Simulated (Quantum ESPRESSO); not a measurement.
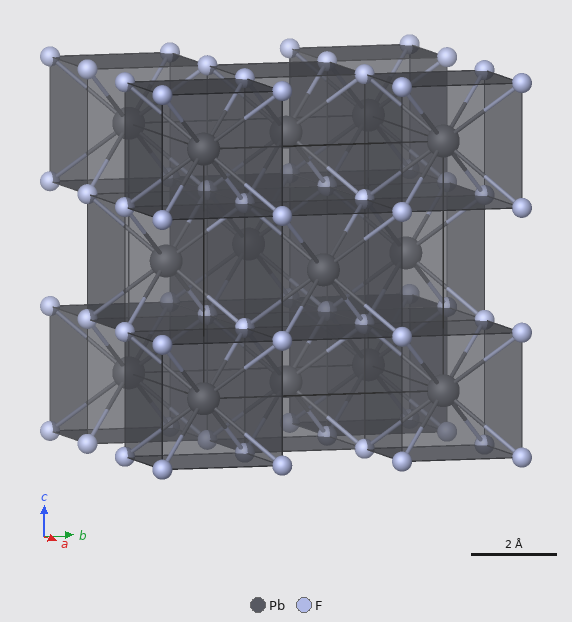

Fig. 1: The structure (polyhedral view of the cell 4 times as large as that of the calculation, set on its symmetry axes, seen slightly off an axis; polyhedra are completed across the faces of the cell).

**Run report: PbF2, band-structure run (part 1 of 2)**

System: PbF2 (3 atoms in the cell).
Method: Kohn-Sham DFT of a periodic cell, AM05, spin-orbit coupling, PseudoDojo 0.4 FR PBE standard, no spin polarisation (Quantum ESPRESSO 7.5).

The structure derives from an entry of the Crystallography Open Database.

Input file
```
&CONTROL
  calculation = 'scf'
  prefix = 'pwscf'
  outdir = './tmp'
  pseudo_dir = './pseudo'
  tprnfor = .true.
  tstress = .true.
  disk_io = 'low'
/
&SYSTEM
  ibrav = 0
  nat = 3
  ntyp = 2
  ecutwfc = 84
  nbnd = 42
  input_dft = 'XC-000I-000I-120L-135L-000I-000I'
  occupations = 'smearing'
  smearing = 'fd'
  degauss = 0.00367493
  noncolin = .true.
  lspinorb = .true.
/
&ELECTRONS
  conv_thr = 6d-10
  electron_maxstep = 120
  mixing_beta = 0.5
/
ATOMIC_SPECIES
Pb   207.2000 Pb.upf
F     18.9984 F.upf
CELL_PARAMETERS bohr
   0.0000000000    5.6005057265    5.6005057265
   5.6005057265    0.0000000000    5.6005057265
   5.6005057265    5.6005057265    0.0000000000
ATOMIC_POSITIONS bohr
Pb     0.0000000000    0.0000000000    0.0000000000
F      8.4007585898    8.4007585898    8.4007585898
F      2.8002528633    2.8002528633    2.8002528633
K_POINTS automatic
8 8 8 0 0 0
```

File bands.in
```
&CONTROL
  calculation = 'bands'
  prefix = 'pwscf'
  outdir = './tmp'
  pseudo_dir = './pseudo'
  disk_io = 'low'
  verbosity = 'high'
/
&SYSTEM
  ibrav = 0
  nat = 3
  ntyp = 2
  ecutwfc = 84
  nbnd = 42
  input_dft = 'XC-000I-000I-120L-135L-000I-000I'
  occupations = 'smearing'
  smearing = 'fd'
  degauss = 0.00367493
  noncolin = .true.
  lspinorb = .true.
/
&ELECTRONS
  conv_thr = 1d-08
  electron_maxstep = 120
  mixing_beta = 0.5
  diago_full_acc = .true.
/
ATOMIC_SPECIES
Pb   207.2000 Pb.upf
F     18.9984 F.upf
CELL_PARAMETERS bohr
   0.0000000000    5.6005057265    5.6005057265
   5.6005057265    0.0000000000    5.6005057265
   5.6005057265    5.6005057265    0.0000000000
ATOMIC_POSITIONS bohr
Pb     0.0000000000    0.0000000000    0.0000000000
F      8.4007585898    8.4007585898    8.4007585898
F      2.8002528633    2.8002528633    2.8002528633
K_POINTS crystal
60
 0.0000000000  0.0000000000  0.0000000000 1
 0.0625000000  0.0000000000  0.0625000000 1
 0.1250000000  0.0000000000  0.1250000000 1
 0.1875000000  0.0000000000  0.1875000000 1
 0.2500000000  0.0000000000  0.2500000000 1
 0.3125000000  0.0000000000  0.3125000000 1
 0.3750000000  0.0000000000  0.3750000000 1
 0.4375000000  0.0000000000  0.4375000000 1
 0.5000000000  0.0000000000  0.5000000000 1
 0.5000000000  0.0625000000  0.5625000000 1
 0.5000000000  0.1250000000  0.6250000000 1
 0.5000000000  0.1875000000  0.6875000000 1
 0.5000000000  0.2500000000  0.7500000000 1
 0.4375000000  0.3125000000  0.7500000000 1
 0.3750000000  0.3750000000  0.7500000000 1
 0.3375000000  0.3375000000  0.6750000000 1
 0.3000000000  0.3000000000  0.6000000000 1
 0.2625000000  0.2625000000  0.5250000000 1
 0.2250000000  0.2250000000  0.4500000000 1
 0.1875000000  0.1875000000  0.3750000000 1
 0.1500000000  0.1500000000  0.3000000000 1
 0.1125000000  0.1125000000  0.2250000000 1
 0.0750000000  0.0750000000  0.1500000000 1
 0.0375000000  0.0375000000  0.0750000000 1
 0.0000000000  0.0000000000  0.0000000000 1
 0.0625000000  0.0625000000  0.0625000000 1
 0.1250000000  0.1250000000  0.1250000000 1
 0.1875000000  0.1875000000  0.1875000000 1
 0.2500000000  0.2500000000  0.2500000000 1
 0.3125000000  0.3125000000  0.3125000000 1
 0.3750000000  0.3750000000  0.3750000000 1
 0.4375000000  0.4375000000  0.4375000000 1
 0.5000000000  0.5000000000  0.5000000000 1
 0.5250000000  0.4500000000  0.5250000000 1
 0.5500000000  0.4000000000  0.5500000000 1
 0.5750000000  0.3500000000  0.5750000000 1
 0.6000000000  0.3000000000  0.6000000000 1
 0.6250000000  0.2500000000  0.6250000000 1
 0.5833333333  0.2500000000  0.6666666667 1
 0.5416666667  0.2500000000  0.7083333333 1
 0.5000000000  0.2500000000  0.7500000000 1
 0.5000000000  0.2857142857  0.7142857143 1
 0.5000000000  0.3214285714  0.6785714286 1
 0.5000000000  0.3571428571  0.6428571429 1
 0.5000000000  0.3928571429  0.6071428571 1
 0.5000000000  0.4285714286  0.5714285714 1
 0.5000000000  0.4642857143  0.5357142857 1
 0.5000000000  0.5000000000  0.5000000000 1
 0.4821428571  0.4821428571  0.5357142857 1
 0.4642857143  0.4642857143  0.5714285714 1
 0.4464285714  0.4464285714  0.6071428571 1
 0.4285714286  0.4285714286  0.6428571429 1
 0.4107142857  0.4107142857  0.6785714286 1
 0.3928571429  0.3928571429  0.7142857143 1
 0.3750000000  0.3750000000  0.7500000000 1
 0.6250000000  0.2500000000  0.6250000000 1
 0.5937500000  0.1875000000  0.5937500000 1
 0.5625000000  0.1250000000  0.5625000000 1
 0.5312500000  0.0625000000  0.5312500000 1
 0.5000000000  0.0000000000  0.5000000000 1
```

Command:
```bash
OMP_NUM_THREADS=1 pw.x -in pw.in > pw.out
OMP_NUM_THREADS=1 pw.x -in bands.in > bands.out
```

The program's output
```
This program is part of the open-source Quantum ESPRESSO suite
     for quantum simulation of materials; please cite
         "P. Giannozzi et al., J. Phys.:Condens. Matter 21 395502 (2009);
         "P. Giannozzi et al., J. Phys.:Condens. Matter 29 465901 (2017);
         "P. Giannozzi et al., J. Chem. Phys. 152 154105 (2020);
          URL
     in publications or presentations arising from this work. More details at

     IMPORTANT: XC functional enforced from input :
     Exchange-correlation= XC-000I-000I-120L-135L-000I-000I
                           (   0   0 120 135   0   0   0)
     Any further DFT definition will be discarded
     Please, verify this is what you really want

     Message from routine setup:
     using ibrav=0 with symmetry is DISCOURAGED, use correct ibrav instead

     G-vector sticks info
     --------------------
     sticks:   dense  smooth     PW     G-vecs:    dense   smooth      PW
     Sum        1459    1459    421                36613    36613    5769

     Using Slab Decomposition

     bravais-lattice index     =            0
     lattice parameter (alat)  =       7.9203  a.u.
     unit-cell volume          =     351.3272 (a.u.)^3
     number of atoms/cell      =            3
     number of atomic types    =            2
     number of electrons       =        28.00
     number of Kohn-Sham states=           42
     kinetic-energy cutoff     =      84.0000  Ry
     charge density cutoff     =     336.0000  Ry
     scf convergence threshold =      6.0E-10
     mixing beta               =       0.5000
     number of iterations used =            8  plain     mixing
     Exchange-correlation= XC-000I-000I-120L-135L-000I-000I
                           (   0   0 120 135   0   0   0)
     Non magnetic calculation with spin-orbit

     celldm(1)=   7.920311  celldm(2)=   0.000000  celldm(3)=   0.000000
     celldm(4)=   0.000000  celldm(5)=   0.000000  celldm(6)=   0.000000

     crystal axes: (cart. coord. in units of alat)
               a(1) = (   0.000000   0.707107   0.707107 )
               a(2) = (   0.707107   0.000000   0.707107 )
               a(3) = (   0.707107   0.707107   0.000000 )

     reciprocal axes: (cart. coord. in units 2 pi/alat)
               b(1) = ( -0.707107  0.707107  0.707107 )
               b(2) = (  0.707107 -0.707107  0.707107 )
               b(3) = (  0.707107  0.707107 -0.707107 )

     PseudoPot. # 1 for Pb read from file:
     Pb.upf
     Pseudo is Norm-conserving + core correction, Zval = 14.0
     Generated using ONCVPSP code by D. R. Hamann
     Using radial grid of 1782 points, 10 beta functions with:
                l(1) =   0
                l(2) =   0
                l(3) =   1
                l(4) =   1
                l(5) =   1
                l(6) =   1
                l(7) =   2
                l(8) =   2
                l(9) =   2
               l(10) =   2

     PseudoPot. # 2 for F  read from file:
     F.upf
     Pseudo is Norm-conserving + core correction, Zval =  7.0
     Generated using ONCVPSP code by D. R. Hamann
     Using radial grid of  832 points,  8 beta functions with:
                l(1) =   0
                l(2) =   0
                l(3) =   1
                l(4) =   1
                l(5) =   1
                l(6) =   1
                l(7) =   2
                l(8) =   2

     atomic species   valence    mass     pseudopotential
     Pb               14.00   207.20000     Pb( 1.00)
     F                 7.00    18.99840     F ( 1.00)

     48 Sym. Ops., with inversion, found

   Cartesian axes

     site n.     atom                  positions (alat units)
         1        Pb     tau(   1) = (   0.0000000   0.0000000   0.0000000  )
         2        F      tau(   2) = (   1.0606602   1.0606602   1.0606602  )
         3        F      tau(   3) = (   0.3535534   0.3535534   0.3535534  )

     number of k points=    29  Fermi-Dirac smearing, width (Ry)=  0.0037
                       cart. coord. in units 2pi/alat
        k(    1) = (   0.0000000   0.0000000   0.0000000), wk =   0.0019531
        k(    2) = (   0.0883883   0.0883883  -0.0883883), wk =   0.0156250
        k(    3) = (   0.1767767   0.1767767  -0.1767767), wk =   0.0156250
        k(    4) = (   0.2651650   0.2651650  -0.2651650), wk =   0.0156250
        k(    5) = (  -0.3535534  -0.3535534   0.3535534), wk =   0.0078125
        k(    6) = (   0.1767767   0.0000000   0.0000000), wk =   0.0117188
        k(    7) = (   0.2651650   0.0883883  -0.0883883), wk =   0.0468750
        k(    8) = (   0.3535534   0.1767767  -0.1767767), wk =   0.0468750
        k(    9) = (  -0.2651650  -0.4419417   0.4419417), wk =   0.0468750
        k(   10) = (  -0.1767767  -0.3535534   0.3535534), wk =   0.0468750
        k(   11) = (  -0.0883883  -0.2651650   0.2651650), wk =   0.0468750
        k(   12) = (   0.0000000  -0.1767767   0.1767767), wk =   0.0234375
        k(   13) = (   0.3535534   0.0000000   0.0000000), wk =   0.0117188
        k(   14) = (   0.4419417   0.0883883  -0.0883883), wk =   0.0468750
        k(   15) = (  -0.1767767  -0.5303301   0.5303301), wk =   0.0468750
        k(   16) = (  -0.0883883  -0.4419417   0.4419417), wk =   0.0468750
        k(   17) = (   0.0000000  -0.3535534   0.3535534), wk =   0.0234375
        k(   18) = (   0.5303301  -0.0000000   0.0000000), wk =   0.0117188
        k(   19) = (  -0.0883883  -0.6187184   0.6187184), wk =   0.0468750
        k(   20) = (   0.0000000  -0.5303301   0.5303301), wk =   0.0234375
        k(   21) = (  -0.7071068   0.0000000   0.0000000), wk =   0.0058594
        k(   22) = (   0.3535534   0.1767767   0.0000000), wk =   0.0468750
        k(   23) = (  -0.2651650  -0.4419417   0.6187184), wk =   0.0937500
        k(   24) = (  -0.1767767  -0.3535534   0.5303301), wk =   0.0468750
        k(   25) = (  -0.1767767  -0.5303301   0.7071068), wk =   0.0468750
        k(   26) = (  -0.0883883  -0.4419417   0.6187184), wk =   0.0937500
        k(   27) = (   0.0000000  -0.3535534   0.5303301), wk =   0.0468750
        k(   28) = (  -0.7071068   0.1767767  -0.0000000), wk =   0.0234375
        k(   29) = (  -0.7071068   0.3535534   0.0000000), wk =   0.0117188

     Dense  grid:    36613 G-vectors     FFT dimensions: (  48,  48,  48)

     WARNING: libxc functional with ID  120 depends
      on external parameters: check the user_guide of
      QE if you need to modify them or to check their
      default values.

     WARNING: libxc functional with ID  135 depends
      on external parameters: check the user_guide of
      QE if you need to modify them or to check their
      default values.

     Initial potential from superposition of free atoms

     starting charge      27.9974, renormalised to      28.0000
     Starting wfcs are   34 randomized atomic wfcs +    8 random wfcs

     Self-consistent Calculation

     iteration #  1     ecut=    84.00 Ry     beta= 0.50
     Davidson diagonalization with overlap
     ethr =  1.00E-02,  avg # of iterations =  6.0

     total energy              =    -238.19698402 Ry
     estimated scf accuracy    <       0.37409450 Ry

     iteration #  2     ecut=    84.00 Ry     beta= 0.50
     Davidson diagonalization with overlap
     ethr =  1.34E-03,  avg # of iterations =  2.3

     total energy              =    -238.30264906 Ry
     estimated scf accuracy    <       0.10388135 Ry

     iteration #  3     ecut=    84.00 Ry     beta= 0.50
     Davidson diagonalization with overlap
     ethr =  3.71E-04,  avg # of iterations =  2.4

     total energy              =    -238.32123083 Ry
     estimated scf accuracy    <       0.00490988 Ry

     iteration #  4     ecut=    84.00 Ry     beta= 0.50
     Davidson diagonalization with overlap
     ethr =  1.75E-05,  avg # of iterations =  5.9

     total energy              =    -238.32169713 Ry
     estimated scf accuracy    <       0.00023818 Ry

     iteration #  5     ecut=    84.00 Ry     beta= 0.50
     Davidson diagonalization with overlap
     ethr =  8.51E-07,  avg # of iterations =  3.8

     total energy              =    -238.32174262 Ry
     estimated scf accuracy    <       0.00001975 Ry

     iteration #  6     ecut=    84.00 Ry     beta= 0.50
     Davidson diagonalization with overlap
     ethr =  7.05E-08,  avg # of iterations =  2.0

     total energy              =    -238.32174372 Ry
     estimated scf accuracy    <       0.00001179 Ry

     iteration #  7     ecut=    84.00 Ry     beta= 0.50
     Davidson diagonalization with overlap
     ethr =  4.21E-08,  avg # of iterations =  1.1

     total energy              =    -238.32174502 Ry
     estimated scf accuracy    <       0.00000007 Ry

     iteration #  8     ecut=    84.00 Ry     beta= 0.50
     Davidson diagonalization with overlap
     ethr =  2.44E-10,  avg # of iterations =  2.5

     total energy              =    -238.32174504 Ry
     estimated scf accuracy    <       0.00000004 Ry

     iteration #  9     ecut=    84.00 Ry     beta= 0.50
     Davidson diagonalization with overlap
     ethr =  1.53E-10,  avg # of iterations =  2.0

     End of self-consistent calculation

          k = 0.0000 0.0000 0.0000 (  4573 PWs)   bands (ev):

   -15.8158 -15.8158 -15.1878 -15.1878 -10.4750 -10.4750 -10.4750 -10.4750
    -7.9771  -7.9771  -7.9248  -7.9248  -7.9248  -7.9248   0.5878   0.5878
     2.7533   2.7533   2.7533   2.7533   2.7622   2.7622   3.1173   3.1173
     3.2847   3.2847   3.2847   3.2847  10.1969  10.1969  12.6261  12.6261
    12.6261  12.6261  16.0530  16.0530  20.3768  20.3768  20.3768  20.3768
    22.6997  22.7000

          k = 0.0884 0.0884-0.0884 (  4579 PWs)   bands (ev):

   -15.7857 -15.7857 -15.2157 -15.2157 -10.4740 -10.4740 -10.4592 -10.4592
    -7.9625  -7.9625  -7.9181  -7.9181  -7.9147  -7.9147   0.3186   0.3186
     2.6108   2.6108   2.7116   2.7116   2.7288   2.7288   3.1590   3.1590
     3.2543   3.2543   3.6587   3.6587  10.1725  10.1725  12.2564  12.2564
    12.7558  12.7558  16.9358  16.9358  19.9782  19.9782  19.9937  19.9937
    22.2269  22.2269

          k = 0.1768 0.1768-0.1768 (  4576 PWs)   bands (ev):

   -15.7060 -15.7060 -15.2878 -15.2878 -10.4718 -10.4718 -10.4228 -10.4228
    -7.9511  -7.9511  -7.9019  -7.9019  -7.8670  -7.8670  -0.1806  -0.1806
     2.4096   2.4096   2.5998   2.5998   2.6720   2.6720   3.1378   3.1378
     3.1802   3.1802   4.3797   4.3797  10.0419  10.0419  11.9821  11.9821
    13.0746  13.0746  18.2179  18.2179  19.4406  19.4406  19.4571  19.4571
    21.0361  21.0361

          k = 0.2652 0.2652-0.2652 (  4570 PWs)   bands (ev):

   -15.6036 -15.6036 -15.3801 -15.3801 -10.4697 -10.4697 -10.3885 -10.3885
    -7.9502  -7.9502  -7.8853  -7.8853  -7.8093  -7.8093  -0.5694  -0.5694
     2.2303   2.2303   2.4932   2.4932   2.6183   2.6183   3.1048   3.1048
     3.1070   3.1070   4.9748   4.9748   9.9007   9.9007  12.0476  12.0476
    13.4015  13.4015  18.6113  18.6113  19.1112  19.1112  19.1660  19.1660
    19.9700  19.9700

          k =-0.3536-0.3536 0.3536 (  4584 PWs)   bands (ev):
```

Timing: the AM05 band structure with spin-orbit coupling behind this (3 atoms in its input) needed 13 min of wall time on one thread of Arm Neoverse N1. The host was shared, so the time is rough.
